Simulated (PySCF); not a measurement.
**Energy and gradient calculation of C₂H₂BrSi (charge −1)**

System: C₂H₂BrSi, charge −1.
Method: B3LYP/6-31G*, RKS (PySCF 2.14.0).

The geometry comes from this level: GFN2-xTB. Figures and captions count atoms from 1; the log counts them from 0 in places.

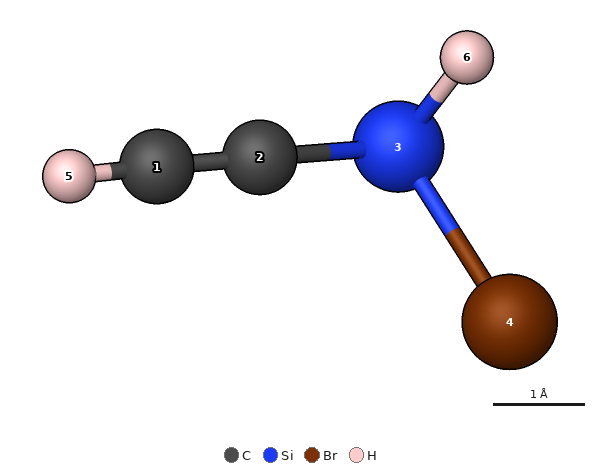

*The structure as given in the input (ball-and-stick view, seen at a tilt; atoms are numbered from 1 in the order of the input).*

Bond lengths as drawn: Br–Si 2.47 Å, C–C 1.21 Å, C–H 1.06 Å, C–Si 1.86 Å and H–Si 1.50 Å.

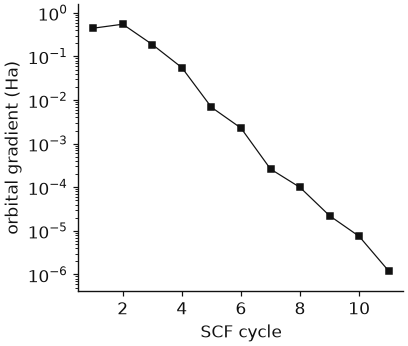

*Convergence of the self-consistent field: orbital gradient against the SCF cycle.*

The residual falls almost steadily, with no more than small rises.

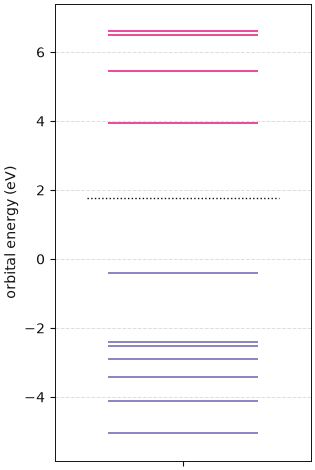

*Orbital energies near the frontier; the dotted line parts filled from empty levels, and levels within 0.02 eV of each other stand side by side.*

Highest filled −0.42 eV, lowest empty 3.93 eV, 4.35 eV apart.

The input and output of the run follow.

### The input (job.py)
```python
from pyscf import gto, dft

mol = gto.M(
    atom='''
C      1.693932     0.949568    -2.662756
C      0.634967     0.559132    -0.680471
Si    -0.102196     0.029555     2.722623
Br    -2.125829    -4.157152     2.311891
H      2.491245     1.238035    -4.472679
H     -2.592100     1.380861     2.781412
''',
    max_memory=1860,
    basis='6-31g*',
    verbose=4,
    unit='bohr',
    charge=-1,
)

mf = dft.RKS(mol, xc='b3lyp')
mf.grids.level = 5
mf.conv_tol = 1e-10
mf.kernel()
if not mf.converged:
    mf = mf.newton().run(mf.mo_coeff, mf.mo_occ)

etot = mf.e_tot
print('Final energy', etot)
grad = mf.nuc_grad_method().kernel()
dip = mf.dip_moment()
pop, q = mf.mulliken_pop()
```

Launch command:
```bash
OMP_NUM_THREADS=1 python job.py
```

### Output
```
PySCF version 2.14.0

[INPUT] num. atoms = 6
[INPUT] num. electrons = 64
[INPUT] charge = -1
[INPUT] spin (= nelec alpha-beta = 2S) = 0
[INPUT] symmetry False subgroup None
[INPUT] Mole.unit = bohr
[INPUT] Symbol           X                Y                Z      unit          X                Y                Z       unit  Magmom
[INPUT]  1 C      0.896390211248   0.502489745819  -1.409069793440 AA    1.693932000000   0.949568000000  -2.662756000000 Bohr   0.0
[INPUT]  2 C      0.336010066086   0.295879912296  -0.360089745892 AA    0.634967000000   0.559132000000  -0.680471000000 Bohr   0.0
[INPUT]  3 Si    -0.054079794247   0.015639832469   1.440750045527 AA   -0.102196000000   0.029555000000   2.722623000000 Bohr   0.0
[INPUT]  4 Br    -1.124940261113  -2.199870100731   1.223400031331 AA   -2.125829000000  -4.157152000000   2.311891000000 Bohr   0.0
[INPUT]  5 H      1.318310080818   0.655139908321  -2.366839798560 AA    2.491245000000   1.238035000000  -4.472679000000 Bohr   0.0
[INPUT]  6 H     -1.371680248426   0.730720172648   1.471859844579 AA   -2.592100000000   1.380861000000   2.781412000000 Bohr   0.0

nuclear repulsion = 242.091024471464
number of shells = 36
number of NR pGTOs = 208
number of NR cGTOs = 82
basis = 6-31g*
ecp = {}

******** <class 'pyscf.dft.rks.RKS'> ********
method = RKS
initial guess = minao
damping factor = 0
level_shift factor = 0
DIIS = <class 'pyscf.scf.diis.CDIIS'>
diis_start_cycle = 1
diis_space = 8
diis_damp = 0
SCF conv_tol = 1e-10
SCF conv_tol_grad = None
SCF max_cycles = 50
direct_scf = True
direct_scf_tol = 1e-13
XC library pyscf.dft.libxc version 7.0.0
    S. Lehtola, C. Steigemann, M. J.T. Oliveira, and M. A.L. Marques.,  SoftwareX 7, 1–5 (2018)
XC functionals = b3lyp
    P. J. Stephens, F. J. Devlin, C. F. Chabalowski, and M. J. Frisch.,  J. Phys. Chem. 98, 11623 (1994)
radial grids:
    Treutler-Ahlrichs [JCP 102, 346 (1995); DOI:10.1063/1.469408] (M4) radial grids

becke partition: Becke, JCP 88, 2547 (1988); DOI:10.1063/1.454033
pruning grids: <function nwchem_prune>
grids dens level: 5
symmetrized grids: False
atomic radii adjust function: <function treutler_atomic_radii_adjust>
small_rho_cutoff = 0
Set gradient conv threshold to 1e-05
Initial guess from minao.
tot grids = 221328
init E= -2939.8356706247
  HOMO = -0.218345180068468  LUMO = -0.0909803662070381  gap/eV = 3.46577
cycle= 1 E= -2940.71930479281  delta_E= -0.884  |g|= 0.445  |ddm|=  2.5
  HOMO = 0.0156489900535446  LUMO = 0.17742444237878  gap/eV = 4.40213
cycle= 2 E= -2940.69360594217  delta_E= 0.0257  |g|= 0.549  |ddm|= 1.37
  HOMO = -0.00979473774896711  LUMO = 0.148558006013005  gap/eV = 4.30900
cycle= 3 E= -2940.77609848554  delta_E= -0.0825  |g|= 0.188  |ddm|= 0.758
  HOMO = -0.0111864548221892  LUMO = 0.146005911107756  gap/eV = 4.27742
cycle= 4 E= -2940.78438033092  delta_E= -0.00828  |g|= 0.0555  |ddm|= 0.191
  HOMO = -0.0160160510332279  LUMO = 0.143835257721262  gap/eV = 4.34978
cycle= 5 E= -2940.78519498438  delta_E= -0.000815  |g|= 0.00684  |ddm|= 0.0651
  HOMO = -0.0151319755186288  LUMO = 0.144487195079988  gap/eV = 4.34346
cycle= 6 E= -2940.78520932326  delta_E= -1.43e-05  |g|= 0.00228  |ddm|= 0.0142
  HOMO = -0.0153496555224644  LUMO = 0.144332128811572  gap/eV = 4.34516
cycle= 7 E= -2940.78521085932  delta_E= -1.54e-06  |g|= 0.000262  |ddm|= 0.00336
  HOMO = -0.0153096272287661  LUMO = 0.144356249694845  gap/eV = 4.34473
cycle= 8 E= -2940.78521087598  delta_E= -1.67e-08  |g|= 9.91e-05  |ddm|= 0.000556
  HOMO = -0.0153109018056696  LUMO = 0.144356302983826  gap/eV = 4.34477
cycle= 9 E= -2940.78521087885  delta_E= -2.88e-09  |g|= 2.22e-05  |ddm|= 0.000174
  HOMO = -0.0153126203673253  LUMO = 0.144355133866362  gap/eV = 4.34478
cycle= 10 E= -2940.78521087905  delta_E= -1.94e-10  |g|= 7.49e-06  |ddm|= 5.34e-05
  HOMO = -0.0153123559327399  LUMO = 0.144355468866205  gap/eV = 4.34478
cycle= 11 E= -2940.78521087906  delta_E= -1.55e-11  |g|= 1.2e-06  |ddm|= 1.33e-05
  HOMO = -0.0153122823879901  LUMO = 0.144355511909271  gap/eV = 4.34478
Extra cycle  E= -2940.78521087906  delta_E= 3.18e-12  |g|= 1.33e-06  |ddm|= 3.59e-06
converged SCF energy = -2940.78521087906
Final energy -2940.78521087906

******** <class 'pyscf.grad.rks.Gradients'> for <class 'pyscf.dft.rks.RKS'> ********
unit = Eh/Bohr
grid_response = False
--------------- RKS gradients ---------------
         x                y                z
0 C    -0.0106569826    -0.0045251528     0.0247371570
1 C     0.0098806458     0.0033301448    -0.0216455661
2 Si    -0.0065699907     0.0067959154    -0.0104631387
3 Br     0.0008246044     0.0016100580    -0.0005091419
4 H    -0.0025035313    -0.0015505200     0.0063132516
5 H     0.0090248360    -0.0056595067     0.0015715143
----------------------------------------------

WARN: System has nonzero charge -1; the dipole moment is origin-dependent.
Location of origin: [0. 0. 0.]

Dipole moment(X, Y, Z, Debye):  1.87430,  4.24787, -5.34406
 ** Mulliken pop  **
pop of  0 C 1s            1.99661
pop of  0 C 2s            0.67929
pop of  0 C 3s            0.55470
pop of  0 C 2px           0.66065
pop of  0 C 2py           0.59271
pop of  0 C 2pz           0.76372
pop of  0 C 3px           0.46539
pop of  0 C 3py           0.44050
pop of  0 C 3pz           0.08533
pop of  0 C 3dxy          0.00131
pop of  0 C 3dyz          0.00385
pop of  0 C 3dz^2         0.00770
pop of  0 C 3dxz          0.00624
pop of  0 C 3dx2-y2       0.00127
pop of  1 C 1s            1.99715
pop of  1 C 2s            0.69866
pop of  1 C 3s            0.74423
pop of  1 C 2px           0.59821
pop of  1 C 2py           0.56502
pop of  1 C 2pz           0.77499
pop of  1 C 3px           0.33544
pop of  1 C 3py           0.35488
pop of  1 C 3pz           0.02888
pop of  1 C 3dxy          0.00209
pop of  1 C 3dyz          0.00459
pop of  1 C 3dz^2         0.00813
pop of  1 C 3dxz          0.00662
pop of  1 C 3dx2-y2       0.00236
pop of  2 Si 1s           1.99970
pop of  2 Si 2s           1.99743
pop of  2 Si 3s           1.13113
pop of  2 Si 4s           0.52321
pop of  2 Si 2px          1.98786
pop of  2 Si 2py          1.98502
pop of  2 Si 2pz          1.98657
pop of  2 Si 3px          0.62671
pop of  2 Si 3py          0.36925
pop of  2 Si 3pz          0.62574
pop of  2 Si 4px          0.32696
pop of  2 Si 4py          0.08304
pop of  2 Si 4pz          0.27287
pop of  2 Si 3dxy         0.03164
pop of  2 Si 3dyz         0.01366
pop of  2 Si 3dz^2        0.05295
pop of  2 Si 3dxz         0.01011
pop of  2 Si 3dx2-y2      0.01593
pop of  3 Br 1s           1.99997
pop of  3 Br 2s           1.99947
pop of  3 Br 3s           1.99900
pop of  3 Br 4s           1.61009
pop of  3 Br 5s           0.36014
pop of  3 Br 2px          1.99977
pop of  3 Br 2py          1.99974
pop of  3 Br 2pz          1.99978
pop of  3 Br 3px          1.99557
pop of  3 Br 3py          1.99480
pop of  3 Br 3pz          1.99577
pop of  3 Br 4px          1.29561
pop of  3 Br 4py          1.19302
pop of  3 Br 4pz          1.32627
pop of  3 Br 5px          0.62247
pop of  3 Br 5py          0.50666
pop of  3 Br 5pz          0.64972
pop of  3 Br 3dxy         1.38914
pop of  3 Br 3dyz         1.38920
pop of  3 Br 3dz^2        1.38962
pop of  3 Br 3dxz         1.38975
pop of  3 Br 3dx2-y2      1.38903
pop of  3 Br 4dxy         0.58374
pop of  3 Br 4dyz         0.58383
pop of  3 Br 4dz^2        0.58344
pop of  3 Br 4dxz         0.58346
pop of  3 Br 4dx2-y2      0.58381
pop of  3 Br 5dxy         0.03336
pop of  3 Br 5dyz         0.02938
pop of  3 Br 5dz^2        0.02890
pop of  3 Br 5dxz         0.02751
pop of  3 Br 5dx2-y2      0.03032
pop of  4 H 1s            0.52323
pop of  4 H 2s            0.36946
pop of  5 H 1s            0.51474
pop of  5 H 2s            0.60992
 ** Mulliken atomic charges  **
charge of    0C =     -0.25926
charge of    1C =     -0.12125
charge of    2Si =     -0.03979
charge of    3Br =     -0.56236
charge of    4H =      0.10731
charge of    5H =     -0.12466
```

### Summary

| quantity | value |
| --- | --- |
| outcome | converged |
| total energy | −2940.785211 hartree |
| basis functions | 82 |
| largest force | 1.404 eV/Å |
| HOMO | −0.42 eV |
| LUMO | 3.93 eV |
| hardware | 1 thread of Intel Xeon @ 2.50GHz (Skylake/Cascade Lake), 189 GiB of memory available, shared host |
| wall time | 65 s |
| peak memory | 0.8 GiB |

### Notes

Also noted for this run: dipole of an ion depends on the origin.
